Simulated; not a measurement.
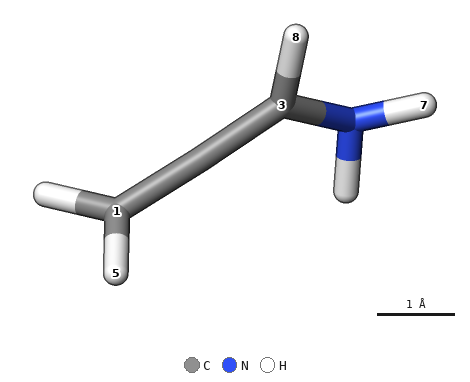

Fig. 1: The structure as given in the input (stick view, seen at a tilt; atoms are numbered from 1 in the order of the input). Bond lengths as drawn: C–C 1.30 to 1.31 Å, C–H 1.09 Å, C–N 1.40 Å and H–N 1.01 Å.

C₃H₅N: single-point calculation

C₃H₅N, computed with RHF-CCSD(T), frozen core/def2-TZVPP.

The geometry comes from this level: PBE0-D4/def2-TZVP.

The input
```yaml
crystal:
  periodic: [false, false, false]
  atoms:
    - {symbol: C, position_ang: [0.019631, 1.396567, -0.619129]}
    - {symbol: C, position_ang: [-0.164440, 0.125913, -0.405707]}
    - {symbol: C, position_ang: [-0.392343, -1.140069, -0.174107]}
    - {symbol: N, position_ang: [0.162082, -1.914848, 0.849579]}
    - {symbol: H, position_ang: [0.754809, 1.756430, -1.335402]}
    - {symbol: H, position_ang: [-0.556012, 2.153960, -0.091254]}
    - {symbol: H, position_ang: [0.357261, -2.864118, 0.569368]}
    - {symbol: H, position_ang: [-1.132217, -1.656243, -0.780808]}
    - {symbol: H, position_ang: [0.972098, -1.493807, 1.279590]}
basis:
  gaussian: {orbitals: def2-TZVPP}
correlation: {method: ccsd_t}
```

Hardware: 2 threads of Intel Xeon @ 2.50GHz, 11 GiB of memory available, shared host.

Launched with:
```bash
dft run in.yaml --threads 2 --pin off --events-out ev --progress --plain --max-ram 4352MiB
```

Output
```
Functional definition: HF
  name "HF"
  cite "Fock, Z. Phys. 61, 126 (1930) doi:10.1007/BF01340294"
  parent pbe
  exchange = exact_x
  correlation = 0
1154 factors; integrals over basis functions are off by at most 1.0e-3 eV
mean field evaluation 1: about -4649.0665 eV, gradient 3.4e1 eV
mean field evaluation 2: about -4649.0726 eV, gradient 3.4e1 eV
mean field evaluation 4: about -4652.0082 eV, gradient 3.5e0 eV
mean field evaluation 8: about -4652.0496 eV, gradient 3.5e-4 eV
mean field evaluation 16: about -4652.0448 eV, gradient 2.4e-1 eV
mean field -4652.04964811 eV, -170.9596712957 hartree, gradient 3.3e-6 eV, S^2 0.000000; 0 other end points of the search recorded, 0 dependent functions left out
4 core orbitals not correlated: weight in the atoms' cores, before any rotation towards them, 1.000 or more for the frozen orbitals, at most 0.000 for the correlated occupied ones
reference -4652.04964811 eV, -170.9596712957 hartree; 11, 11 occupied and 179, 179 virtual orbitals, 1154 factors
second order -18.64171235 eV of doubles, -0.00000000 eV of singles
cycle   1  -18.84271260 eV  change   -2.0e-1 eV  update   9.4e-2
cycle   2  -19.31451155 eV  change   -4.7e-1 eV  update   3.1e-2
cycle   3  -19.42969433 eV  change   -1.2e-1 eV  update   1.5e-2
cycle   4  -19.42391676 eV  change    5.8e-3 eV  update   4.3e-3
cycle   5  -19.42439074 eV  change   -4.7e-4 eV  update   1.8e-3
cycle   6  -19.42492011 eV  change   -5.3e-4 eV  update   4.6e-4
cycle   7  -19.42477479 eV  change    1.5e-4 eV  update   2.0e-4
cycle   8  -19.42476294 eV  change    1.2e-5 eV  update   6.8e-5
cycle   9  -19.42478935 eV  change   -2.6e-5 eV  update   3.3e-5
cycle  10  -19.42478112 eV  change    8.2e-6 eV  update   1.5e-5
```

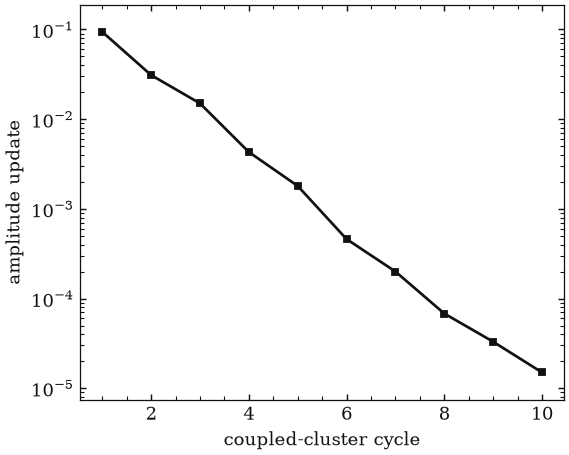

Fig. 2: Convergence of the coupled-cluster equations: amplitude update against the coupled-cluster cycle. The residual falls at every step.

```
perturbative correction -0.90270859 eV, -0.0331739289 hartree
Total energy: -4672.37713783 eV, -171.7066927642 hartree
```

Summary

| quantity | value |
| --- | --- |
| outcome | converged |
| total energy | −4672.3771 eV |
| mean-field energy | −4652.0496 eV |
| CCSD correlation | −19.4248 eV |
| (T) correction | −0.9027 eV |
| T1 diagnostic | 0.012 |
| SCF solution under orbital rotations | stable |
| wall time | 57 s (CPU time 1.8 min) |
| peak memory | 2.3 GiB |
